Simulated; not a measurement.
**Charge state +1 of P_O in SnO2 (P4_2/mnm)**

One charge state (+1) of a substitutional impurity in SnO2 (P4_2/mnm), run in a cell of 72 host atoms with 1 O taken out and 1 P put in.

Program: an electronic-structure code. Level of theory: plane-wave PAW DFT, r2SCAN; relaxation and single points of a defect supercell at fixed charge in a uniform background. Results are calculated unless marked as measured.

**1. The starting structure**

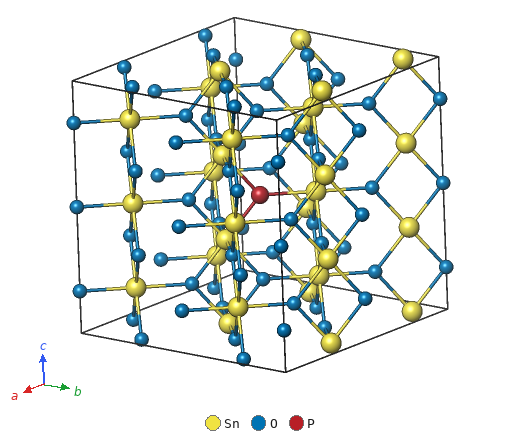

The cell as given, slightly off an axis (tin yellow, oxygen blue, phosphorus red). Bonds to atoms that aren't drawn are left out. Some periodic images of atoms are drawn too.

The cell holds 72 atoms: 24 Sn, 47 O and 1 P. Cell: a = 9.516 Å, b = 9.516 Å, c = 9.602 Å, α = 90.0°, β = 90.0°, γ = 90.0°. It derives from SnO2 (space group P4_2/mnm). Nearest the centre at fractional (0.403, 0.597, 0.500): P28 at 0.00 Å, Sn25 at 2.06 Å, Sn62 at 2.07 Å, Sn68 at 2.07 Å, O45 at 2.61 Å, O65 at 2.92 Å, O71 at 2.92 Å, O30 at 2.92 Å. The cell carries charge +1.

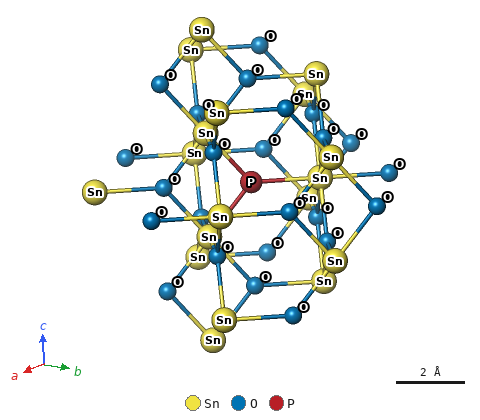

The atoms within 5 Å of the centre.

As a file:

```xyz
72
Lattice="9.5155 0.0000 0.0000 0.0000 9.5155 0.0000 0.0000 0.0000 9.6020" Properties=species:S:1:pos:R:3 pbc="T T T"
Sn    2.3789    2.3789    1.6003
Sn    0.0000    0.0000    0.0000
O     0.9233    3.8345    1.6003
O     3.8345    0.9233    1.6003
O     1.4556    1.4556    0.0000
O     3.3022    3.3022    0.0000
Sn    2.3789    2.3789    4.8010
Sn    0.0000    0.0000    3.2007
O     0.9233    3.8345    4.8010
O     3.8345    0.9233    4.8010
O     1.4556    1.4556    3.2007
O     3.3022    3.3022    3.2007
Sn    2.3789    2.3789    8.0017
Sn    0.0000    0.0000    6.4014
O     0.9233    3.8345    8.0017
O     3.8345    0.9233    8.0017
O     1.4556    1.4556    6.4014
O     3.3022    3.3022    6.4014
Sn    2.3789    7.1366    1.6003
Sn    0.0000    4.7578    0.0000
O     0.9233    8.5922    1.6003
O     3.8345    5.6810    1.6003
O     1.4556    6.2134    0.0000
O     3.3022    8.0599    0.0000
Sn    2.3789    7.1366    4.8010
Sn    0.0000    4.7578    3.2007
O     0.9233    8.5922    4.8010
P     3.8345    5.6810    4.8010
O     1.4556    6.2134    3.2007
O     3.3022    8.0599    3.2007
Sn    2.3789    7.1366    8.0017
Sn    0.0000    4.7578    6.4014
O     0.9233    8.5922    8.0017
O     3.8345    5.6810    8.0017
O     1.4556    6.2134    6.4014
O     3.3022    8.0599    6.4014
Sn    7.1366    2.3789    1.6003
Sn    4.7578    0.0000    0.0000
O     5.6810    3.8345    1.6003
O     8.5922    0.9233    1.6003
O     6.2134    1.4556    0.0000
O     8.0599    3.3022    0.0000
Sn    7.1366    2.3789    4.8010
Sn    4.7578    0.0000    3.2007
O     5.6810    3.8345    4.8010
O     8.5922    0.9233    4.8010
O     6.2134    1.4556    3.2007
O     8.0599    3.3022    3.2007
Sn    7.1366    2.3789    8.0017
Sn    4.7578    0.0000    6.4014
O     5.6810    3.8345    8.0017
O     8.5922    0.9233    8.0017
O     6.2134    1.4556    6.4014
O     8.0599    3.3022    6.4014
Sn    7.1366    7.1366    1.6003
Sn    4.7578    4.7578    0.0000
O     5.6810    8.5922    1.6003
O     8.5922    5.6810    1.6003
O     6.2134    6.2134    0.0000
O     8.0599    8.0599    0.0000
Sn    7.1366    7.1366    4.8010
Sn    4.7578    4.7578    3.2007
O     5.6810    8.5922    4.8010
O     8.5922    5.6810    4.8010
O     6.2134    6.2134    3.2007
O     8.0599    8.0599    3.2007
Sn    7.1366    7.1366    8.0017
Sn    4.7578    4.7578    6.4014
O     5.6810    8.5922    8.0017
O     8.5922    5.6810    8.0017
O     6.2134    6.2134    6.4014
O     8.0599    8.0599    6.4014
```

Known beforehand: the electronic dielectric constant, (4.60, 4.60, 4.91), and the static one, (13.48, 13.48, 10.42), from a response run on this crystal (DFPT, PBEsol) at that run's own cell.

The cell's shortest repeat is 9.5 Å.

The run is spin-polarised, with the moment locked to 2 μB.

**2. Relaxation, r2SCAN**

Each atom starts 0.05 Å or so off its site in a random direction: a symmetric start keeps its symmetry, and would miss off-centre moves and Jahn–Teller distortions. Forces are taken at one point at (¼, ¼, ¼). The cell holds 1 electron fewer than the neutral one, with a uniform background that keeps it neutral on the whole. The moment is locked at 2 μB to get this spin state; other moments, where tried, are runs of their own.

Contents of qp1_M2.relax/input.yaml:

```yaml
crystal:
  lattice:
    - [4.75775154, 0.0, 0.0]
    - [0.0, 4.75775154, 0.0]
    - [0.0, 0.0, 3.20068146]
  atoms:
    - { symbol: Sn, position: [0.5, 0.5, 0.5] }
    - { symbol: Sn, position: [0.0, 0.0, 0.0] }
    - { symbol: O, position: [0.19405723, 0.80594277, 0.5] }
    - { symbol: O, position: [0.80594277, 0.19405723, 0.5] }
    - { symbol: O, position: [0.30594277, 0.30594277, 0.0] }
    - { symbol: O, position: [0.69405723, 0.69405723, 0.0] }
  supercell: [2, 2, 3]
  defects: [{ substitution: { at: 27, symbol: P } }]
total_charge: 1
basis:
  ecutwfc: 500
  xc_grid: 2
hamiltonian:
  xc: r2scan
  pseudopotentials: { kind: paw, paw: { folder: soft_1 } }
kpoints:
  mp_grid: { grid: [1, 1, 1], shift: [0.25, 0.25, 0.25] }
magnetization:
  spin_polarized: true
  initial_magnetization: 2
  spin_locking: { lock_magnetization: hard }
scf:
  occupations: { method: fixed }
  max_iter: 60
output:
  forces: true
  charged_corrections: { epsilon: [4.6, 4.6, 4.91], static_epsilon: [13.48, 13.48, 10.42] }
relax:
  f_tol: 0.02
  max_steps: 80
  random_displacement: { amplitude: 0.05, seed: 4371 }
checkpoint:
  write: "../qp1_M2.relax.run"
  compress: false
  write_wavefunctions: true
  write_every: 100000
```

Command:

```bash
> dft run input.yaml --threads 4 --pin off --max-ram 15073MiB --backend cpu --events-out ev --progress --plain --runs-dir out
```

Numbers of over 12 decimals in the logs are rounded to 6 here.

The program printed:

```text
[... repeated set-up lines and file paths are left out, and long positions are rounded to six places ...]
Warning: This run holds its total moment fixed (magnetization.spin_locking.lock_magnetization: hard) and mixes its density by anderson or broyden (scf.mixing.algorithm, typed or taken by auto). [...]
Engine: dft, x86_64-unknown-linux-gnu
Pseudopotentials: kind: paw
Pseudopotential: Sn, paw, valence charge 14, recommended cutoff 500 eV (meta_gga), soft_1/Sn.paw
Pseudopotential: O, paw, valence charge 6, recommended cutoff 500 eV (meta_gga), soft_1/O.paw
Pseudopotential: P, paw, valence charge 5, recommended cutoff 500 eV (meta_gga), soft_1/P.paw
Functional definition: r2SCAN
  parameter k0 = 0.174
  parameter k1 = 0.065
  parameter a1 = 4.9479
  exchange = r2scan_x(k0 = k0, k1 = k1, a1 = a1)
  correlation = r2scan_c
Crystal: 72 atoms, lattice volume = 869.415 Å³
Basis set: ecut = 500 eV, 22119 PW (Γ), exchange–correlation on 144×144×144 points (8 copies of the dense FFT grid, shifted against one another)
Bands: 384, of which v1, the nominal top of the filled ones, is band 311 counted from 1 (310 counted from 0)
Symmetry: 1 space group operations
k-points: 1
Non-local potential: Sn, projectors of the file, l = 0: 2, l = 1: 2, l = 2: 2, l = 3: 1
Non-local potential: O, projectors of the file, l = 0: 2, l = 1: 2, l = 2: 1
Non-local potential: P, projectors of the file, l = 0: 2, l = 1: 2, l = 2: 1
PAW form: soft (Blöchl's): semilocal exchange-correlation on the pseudo side does not see the compensation charge
PAW frozen core: Sn, regenerated for the run's functional (the file was generated under x = pbe(κ = 0.804, μ = 0.219515), c = pbe(β = 0.066725))
PAW frozen core: O, regenerated for the run's functional (the file was generated under x = pbe(κ = 0.804, μ = 0.219515), c = pbe(β = 0.066725))
PAW frozen core: P, regenerated for the run's functional (the file was generated under x = pbe(κ = 0.804, μ = 0.219515), c = pbe(β = 0.066725))
PAW one-centre angular grid: Sn, 590 points (default); XC on 160 Gauss nodes
PAW one-centre angular grid: O, 302 points (default); XC on 160 Gauss nodes
PAW one-centre angular grid: P, 302 points (default); XC on 160 Gauss nodes
Initial density: superposition of atomic densities (chi_scale 0.1, normalization cell, long waves kept (reshape's long-wave potential 0.42 eV rms))
Starting moments: Σ|m| = 2 μB on 72 of 72 sites
Initial wavefunctions: pseudopotential atomic-orbital guess
Functional: x = r2scan, c = r2scan; τ floored in thin density (d = 2e-4 eV/Å³)
SCF iter   1: F=—  HF=-172426.527351 eV  |F-HF|=—  |Δ(HF+E_count)|=         —  Δρ=4.22e-2 (↑4.22e-2 ↓4.18e-2)  dr2=6.58e1  dr2_τ=1.44e0  dr2_m=1.92e-1  M=2.000 μB ∫|m|=2.102 μB  β_m=1.20  ethr=3.10e-3  ⟨swp⟩=5.0  Hψ=2938  notcnv=0  defer=136
preconditioner: auto → Resta (q_TF=auto, 2.580 Å⁻¹)  ε∞=3.3  [insulator: Δε(μ)=0.034 eV  Ē_g=20.887 eV  n_scr=250 (ndim 8)  ℏωp=31.4 eV  f_vac=0.000  ε∞_Penn≈3.3]
spin=Collinear: Resta preconditioning applied to the charge; magnetization (m = ρ↑ − ρ↓) channel mixes plain (no charge-response kernel on spin).
SCF iter   2: F=—  HF=-172419.786933 eV  |F-HF|=—  |Δ(HF+E_count)|=    6.74e0  Δρ=2.85e-2 (↑2.76e-2 ↓2.85e-2)  dr2=2.19e1  dr2_τ=1.30e-1  dr2_m=2.10e-1  M=2.000 μB ∫|m|=2.356 μB  β_m=1.20  ethr=3.10e-3  ⟨swp⟩=2.0  Hψ=1126  notcnv=0  defer=140  κ⁻¹=1.0e0(r=1)
SCF iter   3: F=—  HF=-172419.636321 eV  |F-HF|=—  |Δ(HF+E_count)|=   1.51e-1  Δρ=1.61e-2 (↑1.55e-2 ↓1.61e-2)  dr2=5.18e0  dr2_τ=5.60e-2  dr2_m=8.95e-2  M=2.000 μB ∫|m|=2.304 μB  β_m=1.20  ethr=3.10e-3  ⟨swp⟩=2.5  Hψ=929  notcnv=0  defer=139  κ⁻¹=1.3e-1(r=2)
SCF iter   4: F=—  HF=-172419.868796 eV  |F-HF|=—  |Δ(HF+E_count)|=   2.32e-1  Δρ=9.32e-3 (↑9.32e-3 ↓9.05e-3)  dr2=1.50e0  dr2_τ=2.75e-2  dr2_m=1.18e-2  M=2.000 μB ∫|m|=2.258 μB  β_m=1.20  ethr=8.34e-4  ⟨swp⟩=2.5  Hψ=1125  notcnv=0  defer=142  κ⁻¹=4.4e-2(r=3)
SCF iter   5: F=—  HF=-172420.049585 eV  |F-HF|=—  |Δ(HF+E_count)|=   1.81e-1  Δρ=4.11e-3 (↑4.00e-3 ↓4.11e-3)  dr2=2.68e-1  dr2_τ=6.72e-3  dr2_m=2.15e-3  M=2.000 μB ∫|m|=2.249 μB  β_m=1.20  ethr=2.42e-4  ⟨swp⟩=3.0  Hψ=1090  notcnv=0  defer=142  κ⁻¹=7.0e-3(r=4)
SCF iter   6: F=—  HF=-172420.108927 eV  |F-HF|=—  |Δ(HF+E_count)|=   5.93e-2  Δρ=1.36e-3 (↑1.36e-3 ↓1.36e-3)  dr2=3.21e-2  dr2_τ=9.30e-4  dr2_m=5.36e-4  M=2.000 μB ∫|m|=2.231 μB  β_m=1.20  ethr=4.31e-5  ⟨swp⟩=2.5  Hψ=926  notcnv=0  defer=142  κ⁻¹=1.5e-3(r=5)
SCF iter   7: F=—  HF=-172420.122166 eV  |F-HF|=—  |Δ(HF+E_count)|=   1.32e-2  Δρ=6.94e-4 (↑6.94e-4 ↓6.71e-4)  dr2=8.02e-3  dr2_τ=2.07e-4  dr2_m=6.70e-5  M=2.000 μB ∫|m|=2.227 μB  β_m=1.20  ethr=5.17e-6  ⟨swp⟩=2.0  Hψ=924  notcnv=0  defer=142  κ⁻¹=1.6e-4(r=6)
SCF iter   8: F=—  HF=-172420.127740 eV  |F-HF|=—  |Δ(HF+E_count)|=   5.57e-3  Δρ=3.16e-4 (↑3.03e-4 ↓3.16e-4)  dr2=1.60e-3  dr2_τ=3.73e-5  dr2_m=2.36e-5  M=2.000 μB ∫|m|=2.231 μB  β_m=1.20  ethr=1.29e-6  ⟨swp⟩=2.0  Hψ=1316  notcnv=0  defer=142  κ⁻¹=3.2e-5(r=7)
SCF iter   9: F=—  HF=-172420.128431 eV  |F-HF|=—  |Δ(HF+E_count)|=   6.90e-4  Δρ=1.46e-4 (↑1.37e-4 ↓1.46e-4)  dr2=3.66e-4  dr2_τ=7.35e-6  dr2_m=9.45e-6  M=2.000 μB ∫|m|=2.232 μB  β_m=1.20  ethr=2.58e-7  ⟨swp⟩=2.0  Hψ=1217  notcnv=0  defer=142  κ⁻¹=8.4e-6(r=8)
SCF iter  10: F=—  HF=-172420.128527 eV  |F-HF|=—  |Δ(HF+E_count)|=   9.64e-5  Δρ=7.09e-5 (↑7.09e-5 ↓6.65e-5)  dr2=9.35e-5  dr2_τ=1.71e-6  dr2_m=1.47e-6  M=2.000 μB ∫|m|=2.232 μB  β_m=1.20  ethr=5.88e-8  ⟨swp⟩=2.0  Hψ=1087  notcnv=0  defer=142  κ⁻¹=7.5e-6(r=8)
SCF iter  11: F=—  HF=-172420.128559 eV  |F-HF|=—  |Δ(HF+E_count)|=   3.20e-5  Δρ=3.50e-5 (↑2.96e-5 ↓3.50e-5)  dr2=2.33e-5  dr2_τ=3.42e-7  dr2_m=1.36e-6  M=2.000 μB ∫|m|=2.232 μB  β_m=1.20  ethr=1.50e-8  ⟨swp⟩=2.0  Hψ=1048  notcnv=0  defer=142  κ⁻¹=6.6e-6(r=8)
SCF iter  12: F=-172420.128567 eV  HF=-172420.128567 eV  |F-HF|=1.59e-7  |Δ(HF+E_count)|=   8.12e-6  Δρ=1.74e-5 (↑1.55e-5 ↓1.74e-5)  dr2=7.60e-6  dr2_τ=7.97e-8  dr2_m=9.75e-8  M=2.000 μB ∫|m|=2.232 μB  ethr=1.61e-9  ⟨swp⟩=5.0  Hψ=2311  notcnv=0
SCF 1 converged in 12 iterations: F = -172420.128567 eV  dr2 = 7.60e-6
  greatest PAW one-centre occupation: 0.996 electrons in one spin orbital (limit 2), on the Sn atom at site 1 (counted from 0), in its partial waves of l = 2
relax step   1: F+E_penalty+E_count = -172420.12856708 eV  Δ(F+E_penalty+E_count) = +0.000e0 eV  max|allowed force component| = 1.054e1 eV/Å  Δτ_max = 0.0000 Å  (12 SCF iters, dr2 threshold 1.00e-5 eV, accepted)
[... the SCF cycles and remarks between the steps are left out from here to the last step ...]
[...]
SCF iter   6: F=—  HF=-172426.891400 eV  |F-HF|=—  |Δ(HF+E_count)|=   1.08e-3  Δρ=2.81e-5 (↑2.71e-5 ↓2.81e-5)  dr2=2.08e-5  dr2_τ=2.48e-7  dr2_m=3.80e-7  M=2.000 μB ∫|m|=2.181 μB  β_m=1.20  ethr=1.59e-8  ⟨swp⟩=2.0  Hψ=1144  notcnv=0  defer=139  κ⁻¹=3.6e-4(r=5)
SCF iter   7: F=—  HF=-172426.891403 eV  |F-HF|=—  |Δ(HF+E_count)|=   3.88e-6  Δρ=8.93e-6 (↑8.76e-6 ↓8.93e-6)  dr2=1.74e-6  dr2_τ=3.96e-8  dr2_m=8.49e-8  M=2.000 μB ∫|m|=2.181 μB  β_m=1.20  ethr=3.35e-9  ⟨swp⟩=2.5  Hψ=1255  notcnv=0  defer=139  κ⁻¹=6.3e-5(r=6)
SCF iter   8: F=—  HF=-172426.891405 eV  |F-HF|=—  |Δ(HF+E_count)|=   1.20e-6  Δρ=5.75e-6 (↑5.55e-6 ↓5.75e-6)  dr2=6.12e-7  dr2_τ=1.21e-8  dr2_m=5.37e-9  M=2.000 μB ∫|m|=2.181 μB  β_m=1.20  ethr=2.79e-10  ⟨swp⟩=3.0  Hψ=1308  notcnv=0  defer=139  κ⁻¹=5.8e-6(r=7)
SCF iter   9: F=—  HF=-172426.891405 eV  |F-HF|=—  |Δ(HF+E_count)|=   7.49e-7  Δρ=3.21e-6 (↑3.21e-6 ↓3.12e-6)  dr2=1.69e-7  dr2_τ=3.97e-9  dr2_m=2.63e-9  M=2.000 μB ∫|m|=2.181 μB  β_m=1.20  ethr=9.84e-11  ⟨swp⟩=3.0  Hψ=1398  notcnv=0  defer=139  κ⁻¹=2.1e-6(r=8)
SCF iter  10: F=—  HF=-172426.891406 eV  |F-HF|=—  |Δ(HF+E_count)|=   2.53e-7  Δρ=1.60e-6 (↑1.37e-6 ↓1.60e-6)  dr2=4.92e-8  dr2_τ=6.84e-10  dr2_m=1.36e-9  M=2.000 μB ∫|m|=2.181 μB  β_m=1.20  ethr=1.61e-11  ⟨swp⟩=5.0  Hψ=2311  notcnv=0  κ⁻¹=5.8e-6(r=8)
SCF iter  11: F=-172426.891406 eV  HF=-172426.891406 eV  |F-HF|=3.46e-9  |Δ(HF+E_count)|=   2.85e-8  Δρ=8.22e-7 (↑8.22e-7 ↓8.18e-7)  dr2=1.80e-8  dr2_τ=1.78e-10  dr2_m=7.97e-11  M=2.000 μB ∫|m|=2.181 μB  ethr=7.91e-12  ⟨swp⟩=4.0  Hψ=1974  notcnv=0
SCF 12 converged in 11 iterations: F = -172426.891406 eV  dr2 = 1.80e-8
relax step  12: F+E_penalty+E_count = -172426.89140563 eV  Δ(F+E_penalty+E_count) = -9.261e-4 eV  max|allowed force component| = 1.943e-2 eV/Å  Δτ_max = 0.0100 Å  (11 SCF iters, accepted)
NSCF: frozen V_eff on 1 k-points
the band table was solved once a step of the walk had ended and its energy, with any forces and stress, was formed, with the checks that follow a solve (3306 applications of the Hamiltonian). They found nothing against the state; [...]
iter 1 solved again at ethr=2.91e-12 eV; its pass at ethr=3.10e-3 eV (dr2=1.81e-8 eV) is discarded
SCF iter   1: F=—  HF=-172426.891406 eV  |F-HF|=—  |Δ(HF+E_count)|=         —  Δρ=8.20e-7 (↑8.20e-7 ↓8.17e-7)  dr2=1.79e-8  dr2_τ=1.78e-10  dr2_m=8.01e-11  M=2.000 μB ∫|m|=2.181 μB  β_m=1.20  ethr=2.91e-12  ⟨swp⟩=2.5  Hψ=2764  notcnv=0
SCF iter   2: F=-172426.891406 eV  HF=-172426.891406 eV  |F-HF|=2.91e-9  |Δ(HF+E_count)|=   2.62e-9  Δρ=6.09e-7 (↑6.09e-7 ↓6.09e-7)  dr2=9.89e-9  dr2_τ=8.72e-11  dr2_m=4.00e-12  M=2.000 μB ∫|m|=2.181 μB  ethr=2.88e-12  ⟨swp⟩=3.0  Hψ=1400  notcnv=0
SCF 13 converged in 2 iterations: F = -172426.891406 eV  dr2 = 9.89e-9
NSCF: frozen V_eff on 1 k-points
the band table was solved once a step of the walk had ended and its energy, with any forces and stress, was formed, with the checks that follow a solve (2418 applications of the Hamiltonian). They found nothing against the state; [...]
SCF converged after 2 iterations
Stability not checked: this state was not tested for a lower state beside it, because the mixer in use, unlike msr1, does not test its closes by its own steps (another_mixer; see scf.mixing.algorithm and scf.lower_state_search)
Magnetization: 2.0000 μB (312.0000 up, 310.0000 down)
Absolute magnetization: 2.1870 μB (∫|ρ↑−ρ↓|, with the PAW one-centre terms)
Spin contamination: 0.0106 ħ² per cell (⟨S²⟩ above its minimum at these occupations)
Per-site moments (μB) at R_I (Å): [(0.000239837, 0.841557), (3.873687870757955e-5, 0.839755), (-0.0011039, 0.850406), [... 69 left out ...]
Free energy (F): -172426.891406 eV
Harris-Foulkes:  -172426.891406 eV  (|F-HF|=2.91e-9)
Internal energy: -172426.891406 eV  (E = F + TS)
E sigma→0 (E₀):  -172426.891406 eV
Fermi energy:    9.756866 (↑ 9.756866, ↓ 9.725510) eV
--- Per-component energies (eV) ---
  E_band       = -1824.013507
  E_kinetic    = 12155.826130
  E_local      = -38199.957447  (includes V_loc(G=0)·N_el)
  E_nonlocal   = 5956.514266
  E_hartree    = 17506.156485
  E_xc         = -6147.138054
  E_vxc        = -6866.535195  (∫ρ·V_xc dr)
  E_paw        = -113922.687617  (= ΣΔE_a)
  E_vpaw       = -10311.071391  (= ΣTr[D̂ρ^β])
  E_aug_tail   = 0.014795  (compensation charges beyond the density's cutoff)
  E_vtau       = 428.882650  (kinetic-family band-sum trace: ∫τ·v_τ [+ j·A + Jᵃ·Aᵃ] dr)
  E_ewald      = -49791.675595
  E_core_change = 16.055634  (= ΣΔE_core)
  E_smearing   = -0.000000  (= −TS)
  E_closure    = 0.000000  (closes the sum)
  E_deformation_potential = 17.824677  (in the stress; not in F)
  Σ components = -172426.891406   (vs F -172426.891406, Δ=0.00e0)
--- Forces (eV/Å), atoms counted from 1 ---
  atom   1  Sn     0.00917588    -0.00047426     0.00040145
  atom   2  Sn    -0.00217733    -0.00152024    -0.00475223
  [... 22 atoms left out ...]
  atom  25  Sn     0.00670532    -0.01268130     0.01364395
  [... 2 atoms left out ...]
  atom  28  P      0.01321228     0.00050812     0.01225620
  atom  29  O     -0.01073639    -0.00202435    -0.00784347
  [... 5 atoms left out ...]
  atom  35  O     -0.01568216    -0.01081824     0.00768008
  atom  36  O      0.01157890     0.01152104     0.00781384
  [... 8 atoms left out ...]
  atom  45  O     -0.00281686     0.00028713     0.00441479
  [... 16 atoms left out ...]
  atom  62  Sn     0.00340580     0.00002933     0.00846193
  [... 2 atoms left out ...]
  atom  65  O      0.00294299     0.00266877    -0.00136917
  [... 2 atoms left out ...]
  atom  68  Sn    -0.00322342    -0.00560823     0.00691838
  [... 2 atoms left out ...]
  atom  71  O     -0.00140590    -0.00013856    -0.00059235
  [... 1 atom left out ...]
  max |Σ_I F_I| component: 1.68e-3 eV/Å
--- Charged-cell corrections in eV (Makov–Payne, q = +1.000 e, ε = [13.480, 13.480, 10.420]) ---
  F (periodic)     = -172426.891406  (uncorrected; the corrections below are reported, never added to it)
  E_corr1          = +0.171879  (monopole, q²α_M/2ε̄L, of the cell on which ε is isotropic)
  F Makov-Payne    = -172426.719526  (F + E_corr1; no measured alignment; for a localised charge, not one spread in a band: unchecked)
  no potential alignment in this run, which stands beside a crystal: run the host's input off dft write-host-input, and read the two finished runs by dft place-levels (neither reads a slab, a wire or a sheet, whose cell leaves a vacuum)
--- Band table (eV) ---
  k-point 0 ↑: bands = ["-12.7607", "-12.6210", "-12.5509", "-12.4692", [... 376 left out ...] "20.8853", "20.9849", "21.0126", "21.0411"]
  k-point 0 ↓: bands = ["-12.7553", "-12.6029", "-12.5315", "-12.4582", [... 376 left out ...] "20.9295", "21.0248", "21.0526", "21.0850"]
--- Relaxed structure (12 steps of the walk, 9 accepted, 0 SCFs on fresh bases) ---
  F+E_penalty+E_count = -172426.89140563 eV   max|allowed force component| = 1.943e-2 eV/Å
  atoms:
    - { symbol: Sn, position: [0.250283, 0.247734, 0.165300] }
    - { symbol: Sn, position: [0.003560, -0.002889, 0.001464] }
    [... 22 atoms left out ...]
    - { symbol: Sn, position: [0.238295, 0.784904, 0.507094] }
    [... 2 atoms left out ...]
    - { symbol: P, position: [0.337795, 0.559781, 0.490429] }
    - { symbol: O, position: [0.149597, 0.659122, 0.333939] }
    [... 5 atoms left out ...]
    - { symbol: O, position: [0.138151, 0.669850, 0.673439] }
    - { symbol: O, position: [0.347721, 0.854536, 0.674168] }
    [... 8 atoms left out ...]
    - { symbol: O, position: [0.607565, 0.404374, 0.501172] }
    [... 16 atoms left out ...]
    - { symbol: Sn, position: [0.515936, 0.487751, 0.323750] }
    [... 2 atoms left out ...]
    - { symbol: O, position: [0.654481, 0.652761, 0.334315] }
    [... 2 atoms left out ...]
    - { symbol: Sn, position: [0.515945, 0.490182, 0.675276] }
    [... 2 atoms left out ...]
    - { symbol: O, position: [0.652652, 0.654311, 0.666020] }
    [... 1 atom left out ...]
```

Elapsed: 9.8 min, on 4 threads of Intel Xeon Platinum 8559C (Emerald Rapids), shared host; peak memory 5 GiB; 38 min of CPU time.

[end of part 1 of 2]

[Logs are printed without paths, hosts, clocks, repeated set-up lines and the standing remarks that a program may print on its own settings, such as how far it seeks lower states.]

[Hosts, paths, dates, database ids (printed as entryN), source tags and the programs' standing remarks are cut or masked in the printed files.]

[A defect's name tells the site on which it was built; relaxed atoms can leave that site.]

[For some hosts the program warned that the k-mesh of the response run may be too coarse for force constants and the static dielectric constant; such warnings are not shown here.]
